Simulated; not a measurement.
# How the atoms sit in BaSi

BaSi, orthorhombic, space group Cmcm (No. 63); a = 4.960 Å, b = 11.889 Å and c = 4.078 Å. Cell and atoms were relaxed with PBEsol.

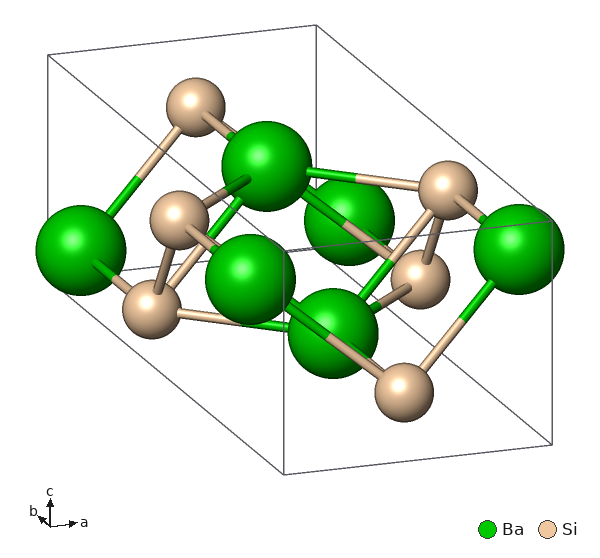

The picture shows more atoms than one cell owns: a corner is shared by eight cells, an edge by four and a face by two. That gives:

| element | place | drawn | share of each | atoms |
| --- | --- | --- | --- | --- |
| Ba | on a face | 4 | 1/2 | 2 |
| Ba | inside | 2 | 1 | 2 |
| Si | on a face | 4 | 1/2 | 2 |
| Si | inside | 2 | 1 | 2 |

So the cell holds 4 Ba and 4 Si, which is four formula units of BaSi.

Its volume is 240.47 Å³ and the atoms in it weigh 661.65 u, so the density is 661.65 × 1.6605 / 240.47 = 4.57 g/cm³.

Run time: 19 s on 4 threads of Arm Neoverse V2, shared host (cell relaxation, PBEsol, BaSi, 4 atoms, k-mesh 8×8×8, cutoff 420 eV).
